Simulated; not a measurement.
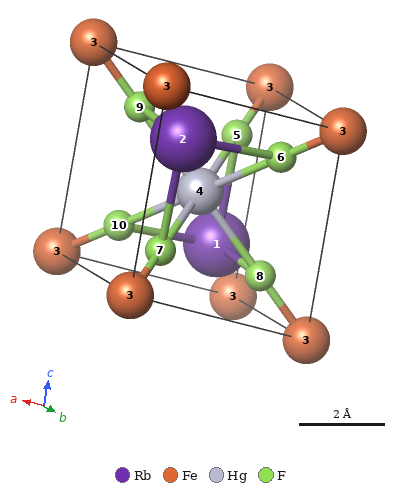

Figure 1. The structure as given in the input (ball-and-stick view of the cell of the calculation, seen at an oblique angle; atoms are numbered from 1 in the order of the input). An atom can appear more than once, as a periodic image.

Single-point calculation of Rb2FeHgF6 (part 1 of 2)

- system: Rb2FeHgF6 (10 atoms in the cell)
- method: DFT PBE+U, scalar-relativistic, plane waves, PAW, Ueff = 5.3 eV on Fe d, spin-polarised

The structure derives from a Materials Project entry. Figures and captions count atoms from 1; the log counts them from 0 in places.

Input file:
```yaml
crystal:
  lattice:
    - [0.0, 4.534866769, 4.534866769]
    - [4.534866769, 0.0, 4.534866769]
    - [4.534866769, 4.534866769, 0.0]
  atoms:
    - { symbol: Rb, position: [0.25, 0.25, 0.25] }
    - { symbol: Rb, position: [0.75, 0.75, 0.75] }
    - { symbol: Fe, position: [0.0, 0.0, 0.0], spin: 3.98 }
    - { symbol: Hg, position: [0.5, 0.5, 0.5], spin: -0.21 }
    - { symbol: F, position: [0.2264889023, 0.2132228385, 0.7668079147], spin: 0.04 }
    - { symbol: F, position: [0.216594, 0.783406, 0.783406], spin: 0.04 }
    - { symbol: F, position: [0.783406, 0.783406, 0.216594], spin: 0.04 }
    - { symbol: F, position: [0.216594, 0.783406, 0.216594], spin: 0.04 }
    - { symbol: F, position: [0.783406, 0.216594, 0.783406], spin: 0.04 }
    - { symbol: F, position: [0.783406, 0.216594, 0.216594], spin: 0.04 }
magnetization:
  spin_polarized: true
basis:
  ecutwfc: 420
  fft_grid_basis: typed
kpoints:
  mp_grid: { grid: [6, 6, 6] }
hamiltonian:
  xc: pbe
  hubbard: { sites: [{ species: Fe, l: d, u_eff: 5.3 }] }
  pseudopotentials: { kind: paw }
scf:
  occupations: { method: gaussian, width: 0.05 }
output:
  forces: true
  stress: true
  eigenvalues: true
  bader: true
  write_density: true
  volumetric_format: npy
  populations: true
```

Machine: 2 threads of Arm Neoverse N1, 98 GiB of memory available, shared host.

Run as:
```bash
dft run input.yaml --threads 2 --pin off --max-ram 4096MiB --backend cpu --events-out ev --progress --plain --runs-dir out
```

The program's output:
```
Rb: projections on atomic orbitals take those of the free atom [Ar 3d10] 4s2 4p6 5s1, of charge +0.00 (hamiltonian.pseudopotentials.projection_atoms); the dataset's partial waves leave at most 2.5e-6 of an orbital's norm unspanned inside its sphere
Fe: projections on atomic orbitals take those of the free atom [Ne] 3s2 3p6 3d6 4s2, of charge +0.00 (hamiltonian.pseudopotentials.projection_atoms); the dataset's partial waves leave at most 1.1e-6 of an orbital's norm unspanned inside its sphere
Hg: projections on atomic orbitals take those of the free atom [Kr 4d10 4f14] 5s2 5p6 5d10 6s2, of charge +0.00 (hamiltonian.pseudopotentials.projection_atoms); the dataset's partial waves leave at most 1.0e-4 of an orbital's norm unspanned inside its sphere
F: projections on atomic orbitals take those of the free atom [He] 2s2 2p5, of charge +0.00 (hamiltonian.pseudopotentials.projection_atoms); the dataset's partial waves leave at most 1.6e-8 of an orbital's norm unspanned inside its sphere
Engine: dft, aarch64-unknown-linux-gnu
Pseudopotentials: kind: paw
Pseudopotential: Rb, paw, valence charge 9, recommended cutoff 420 eV (normal), Rb.paw
Pseudopotential: Fe, paw, valence charge 16, recommended cutoff 420 eV (normal), Fe.paw
Pseudopotential: Hg, paw, valence charge 20, recommended cutoff 420 eV (normal), Hg.paw
Pseudopotential: F, paw, valence charge 7, recommended cutoff 420 eV (normal), F.paw
Functional definition: PBE
  parameter kappa = 0.804
  parameter beta = 0.06672455060314922
  exchange = pbe_x(kappa = kappa, mu = beta*pi^2/3)
  correlation = pbe_c(beta = beta)
Crystal: 10 atoms, lattice volume = 186.519 Å³
Basis set: ecut = 420 eV, 3695 PW (Γ), exchange–correlation on 90×90×90 points (8 copies of the dense FFT grid, shifted against one another)
Bands: 61, of which v1, the nominal top of the filled ones, is band 48 counted from 1 (47 counted from 0)
Symmetry: 1 space group operations
Space group: P1 (ITA 1), of the structure as read, at distance tolerance 5.7e-5 Å
Magnetic group: BNS 1.1 (UNI 1), of the structure as read, at distance tolerance 5.7e-5 Å
k-points: 112 of 216 (time reversal used)
Non-local potential: Rb, projectors of the file, l = 0: 3, l = 1: 2, l = 2: 2
Non-local potential: Fe, projectors of the file, l = 0: 3, l = 1: 2, l = 2: 3, l = 3: 1
Non-local potential: Hg, projectors of the file, l = 0: 3, l = 1: 2, l = 2: 2, l = 3: 1
Non-local potential: F, projectors of the file, l = 0: 2, l = 1: 2, l = 2: 1
PAW form: soft (Blöchl's): semilocal exchange-correlation on the pseudo side does not see the compensation charge
PAW one-centre angular grid: Rb, 110 points (default); XC on 64 Gauss nodes
PAW one-centre angular grid: Fe, 590 points (default); XC on 64 Gauss nodes
PAW one-centre angular grid: Hg, 590 points (default); XC on 64 Gauss nodes
PAW one-centre angular grid: F, 110 points (default); XC on 64 Gauss nodes
Initial density: superposition of atomic densities (chi_scale 0.1, normalization cell, long waves kept (reshape's long-wave potential 0.03 eV rms))
Starting moments: Σ|m| = 4.43 μB on 8 of 10 sites
Initial wavefunctions: pseudopotential atomic-orbital guess
Functional: x = pbe(κ = 0.804, μ = 0.2195149727645171), c = pbe(β = 0.06672455060314922)
SCF iter   1: F=—  HF=-29698.687939 eV  |F-HF|=—  |Δ(HF+E_count)|=         —  Δρ=1.96e-1 (↑1.05e-1 ↓1.96e-1)  dr2=1.43e2  dr2_m=6.52e0  M=2.852 μB ∫|m|=2.886 μB  β_m=0.30  ethr=3.10e-3  ⟨swp⟩=8.0  Hψ=57731  notcnv=0  defer=40
preconditioner: auto → Kerker (q_TF=auto, 2.442 Å⁻¹)  [metal: Δε(μ)=0.001 eV  Ē_g=12.867 eV  σ=0.050 eV  W_gap=0.01  n_scr=58 (ndim 8)  ℏωp=23.7 eV  f_vac=0.056  D(μ)=29.11/eV (n_scr^D=458)]
spin=Collinear: Kerker preconditioning applied to the charge; magnetization (m = ρ↑ − ρ↓) channel mixes plain (no charge-response kernel on spin).
SCF iter   2: F=—  HF=-29687.453283 eV  |F-HF|=—  |Δ(HF+E_count)|=    1.12e1  Δρ=8.18e-2 (↑4.39e-2 ↓8.18e-2)  dr2=3.24e1  dr2_m=1.29e0  M=4.000 μB ∫|m|=4.390 μB  β_m=0.30  ethr=3.10e-3  ⟨swp⟩=4.1  Hψ=34814  notcnv=0  defer=1340
SCF iter   3: F=—  HF=-29684.094142 eV  |F-HF|=—  |Δ(HF+E_count)|=    3.36e0  Δρ=5.44e-2 (↑2.52e-2 ↓5.44e-2)  dr2=1.04e1  dr2_m=1.85e0  M=4.217 μB ∫|m|=4.796 μB  β_m=0.30  ethr=3.10e-3  ⟨swp⟩=3.5  Hψ=29231  notcnv=0  defer=1505
SCF iter   4: F=—  HF=-29682.686249 eV  |F-HF|=—  |Δ(HF+E_count)|=    1.41e0  Δρ=3.57e-2 (↑3.57e-2 ↓1.96e-2)  dr2=1.89e0  dr2_m=1.10e0  M=4.272 μB ∫|m|=4.907 μB  β_m=1.00  ethr=3.10e-3  ⟨swp⟩=3.4  Hψ=28287  notcnv=0  defer=1715
SCF iter   5: F=—  HF=-29682.031267 eV  |F-HF|=—  |Δ(HF+E_count)|=   6.55e-1  Δρ=1.25e-2 (↑7.76e-3 ↓1.25e-2)  dr2=7.73e-1  dr2_m=4.16e-2  M=4.199 μB ∫|m|=5.146 μB  β_m=0.30  ethr=1.97e-3  ⟨swp⟩=3.1  Hψ=28348  notcnv=0  defer=1729
SCF iter   6: F=—  HF=-29682.141486 eV  |F-HF|=—  |Δ(HF+E_count)|=   1.10e-1  Δρ=8.34e-3 (↑4.32e-3 ↓8.34e-3)  dr2=3.27e-1  dr2_m=1.70e-2  M=4.183 μB ∫|m|=5.151 μB  β_m=0.30  ethr=8.05e-4  ⟨swp⟩=2.8  Hψ=25729  notcnv=0  defer=1741
Mixer restart at iter 6: flushing history
spin-set hold released at iteration 6 (site moments contracting): the magnetisation degrees of freedom join the quasi-Newton model from the next iteration; the mixer history was flushed
SCF iter   7: F=—  HF=-29682.194092 eV  |F-HF|=—  |Δ(HF+E_count)|=   5.26e-2  Δρ=4.10e-3 (↑3.02e-3 ↓4.10e-3)  dr2=1.31e-1  dr2_m=7.56e-3  M=4.157 μB ∫|m|=5.152 μB  β_m=0.52  ethr=3.40e-4  ⟨swp⟩=2.5  Hψ=23550  notcnv=0  defer=1741
SCF iter   8: F=—  HF=-29682.285040 eV  |F-HF|=—  |Δ(HF+E_count)|=   9.09e-2  Δρ=2.13e-3 (↑1.64e-3 ↓2.13e-3)  dr2=5.47e-2  dr2_m=1.34e-3  M=4.140 μB ∫|m|=5.175 μB  β_m=0.59  ethr=1.36e-4  ⟨swp⟩=2.1  Hψ=22863  notcnv=0  defer=1723
SCF iter   9: F=—  HF=-29682.286623 eV  |F-HF|=—  |Δ(HF+E_count)|=   1.58e-3  Δρ=1.11e-3 (↑8.17e-4 ↓1.11e-3)  dr2=1.69e-2  dr2_m=2.51e-4  M=4.139 μB ∫|m|=5.171 μB  β_m=0.79  ethr=5.70e-5  ⟨swp⟩=2.0  Hψ=16865  notcnv=0  defer=1723
SCF iter  10: F=—  HF=-29682.284651 eV  |F-HF|=—  |Δ(HF+E_count)|=   1.97e-3  Δρ=8.06e-4 (↑8.06e-4 ↓7.20e-4)  dr2=5.91e-3  dr2_m=6.45e-5  M=4.138 μB ∫|m|=5.171 μB  β_m=0.86  ethr=1.76e-5  ⟨swp⟩=2.3  Hψ=18917  notcnv=0  defer=1735
SCF iter  11: F=—  HF=-29682.283123 eV  |F-HF|=—  |Δ(HF+E_count)|=   1.53e-3  Δρ=1.58e-4 (↑1.49e-4 ↓1.58e-4)  dr2=2.90e-4  dr2_m=9.69e-6  M=4.138 μB ∫|m|=5.166 μB  β_m=0.93  ethr=6.16e-6  ⟨swp⟩=2.0  Hψ=19298  notcnv=0  defer=1735
SCF iter  12: F=—  HF=-29682.283127 eV  |F-HF|=—  |Δ(HF+E_count)|=   3.64e-6  Δρ=1.13e-4 (↑5.85e-5 ↓1.13e-4)  dr2=6.94e-5  dr2_m=4.23e-6  M=4.138 μB ∫|m|=5.168 μB  β_m=0.97  ethr=3.02e-7  ⟨swp⟩=2.1  Hψ=18171  notcnv=0  defer=1735
SCF iter  13: F=—  HF=-29682.283140 eV  |F-HF|=—  |Δ(HF+E_count)|=   1.35e-5  Δρ=7.73e-5 (↑6.53e-5 ↓7.73e-5)  dr2=3.20e-5  dr2_m=4.26e-7  M=4.138 μB ∫|m|=5.168 μB  β_m=0.92  ethr=7.23e-8  ⟨swp⟩=2.0  Hψ=19507  notcnv=0  defer=1735
SCF iter  14: F=—  HF=-29682.283137 eV  |F-HF|=—  |Δ(HF+E_count)|=   3.25e-6  Δρ=3.82e-5 (↑3.71e-5 ↓3.82e-5)  dr2=8.15e-6  dr2_m=5.23e-8  M=4.138 μB ∫|m|=5.168 μB  β_m=0.82  ethr=3.34e-8  ⟨swp⟩=2.0  Hψ=20411  notcnv=0  defer=1735
SCF iter  15: F=—  HF=-29682.283136 eV  |F-HF|=—  |Δ(HF+E_count)|=   1.00e-6  Δρ=2.15e-5 (↑8.70e-6 ↓2.15e-5)  dr2=1.76e-6  dr2_m=1.26e-7  M=4.138 μB ∫|m|=5.167 μB  β_m=0.91  ethr=8.48e-9  ⟨swp⟩=2.0  Hψ=19604  notcnv=0  defer=1735
SCF iter  16: F=—  HF=-29682.283136 eV  |F-HF|=—  |Δ(HF+E_count)|=   1.61e-7  Δρ=5.29e-6 (↑5.29e-6 ↓4.54e-6)  dr2=2.90e-7  dr2_m=3.14e-9  M=4.138 μB ∫|m|=5.168 μB  β_m=0.94  ethr=1.83e-9  ⟨swp⟩=2.0  Hψ=21491  notcnv=0  defer=1735
iter 17 met the thresholds in force, and the SCF goes on: an eigenvalue changes by 0.92 meV, over its tolerance of 0.50 meV (output.eigenvalues, Limitations)
SCF iter  17: F=-29682.283136 eV  HF=-29682.283136 eV  |F-HF|=3.98e-9  |Δ(HF+E_count)|=   5.33e-8  Δρ=1.67e-6 (↑1.67e-6 ↓1.39e-6)  dr2=2.31e-8  dr2_m=3.53e-10  M=4.138 μB ∫|m|=5.167 μB  β_m=0.90  ethr=1.04e-10  ⟨swp⟩=13.9  Hψ=73044  notcnv=0
SCF iter  18: F=-29682.283136 eV  HF=-29682.283136 eV  |F-HF|=2.82e-9  |Δ(HF+E_count)|=   8.23e-9  Δρ=1.42e-6 (↑9.37e-7 ↓1.42e-6)  dr2=7.83e-9  dr2_m=2.63e-10  M=4.138 μB ∫|m|=5.167 μB  ethr=2.40e-11  ⟨swp⟩=1.0  Hψ=36988  notcnv=0
SCF 1 converged in 18 iterations: F = -29682.283136 eV  dr2 = 7.83e-9
  greatest PAW one-centre occupation: 1.002 electrons in one spin orbital (limit 2), on the Fe atom at site 2 (counted from 0), in its partial waves of l = 1
```

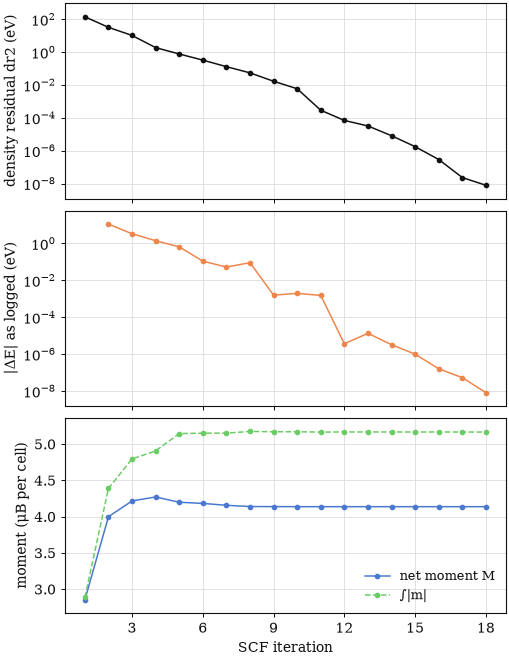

Figure 2. Convergence of the self-consistent field: density residual dr2, size of the energy change and magnetic moment against the SCF iteration. The residual falls at every step. The net moment goes from 2.9 to 4.1 μB per cell.

```
SCF converged after 18 iterations
an eigenvalue changed by more than its tolerance at an iteration that met the thresholds in force, so the SCF went on 1 time: the last check found none over its tolerance
Magnetization: 4.1383 μB (50.0692 up, 45.9308 down)
Absolute magnetization: 5.1694 μB (∫|ρ↑−ρ↓|, with the PAW one-centre terms)
Spin contamination: 0.6266 ħ² per cell (⟨S²⟩ above its minimum at these occupations)
Per-site moments (μB) at R_I (Å): [(-0.0025585561664437564, 1.2925054944400636), (-0.0026300441506314776, 1.310527716354289), (3.9748593717623524, 0.8103355696959484), (-0.19707713833536616, 1.0488338848007936), (0.03700781300335391, 0.8234823578258659), (0.04367097262812465, 0.8103355696959484), (0.04564124692190319, 0.8103355696959484), (0.04468693864075202, 0.8103355696959484), (0.044185040027529744, 0.8103355696959484), (0.04516827169043564, 0.8103355696959484)]
Free energy (F): -29682.283136 eV
Harris-Foulkes:  -29682.283136 eV  (|F-HF|=2.82e-9)
Internal energy: -29682.280742 eV  (E = F + TS)
E sigma→0 (E₀):  -29682.281939 eV
Entropy (-TS):   -0.002394 eV (-0.239 meV/atom)
Fermi energy:    5.175702 eV
--- Per-component energies (eV) ---
  E_band       = -1343.464568
  E_kinetic    = 2556.383297
  E_local      = -12270.004920  (includes V_loc(G=0)·N_el)
  E_nonlocal   = 1086.358802
  E_hartree    = 4899.055825
  E_xc         = -1073.903027
  E_vxc        = -1295.237660  (∫ρ·V_xc dr)
  E_hubbard    = 1.601770  (on-site DFT+U / exact-exchange correction)
  E_vhub       = -11.853865  (the Hubbard potential's part of the band-sum identity)
  E_paw        = -17749.081505  (= ΣΔE_a)
  E_vpaw       = -1207.240566  (= ΣTr[D̂ρ^β])
  E_aug_tail   = 0.014587  (compensation charges beyond the density's cutoff)
  E_ewald      = -7132.705571
  E_smearing   = -0.002394  (= −TS)
  E_closure    = -0.000000  (closes the sum)
  Σ components = -29682.283136   (vs F -29682.283136, Δ=0.00e0)
```

The run behind this (10 atoms in its input) took 9.5 min (wall time) on 2 threads of Arm Neoverse N1. The machine was shared, so the time is rough. The program was a development build.
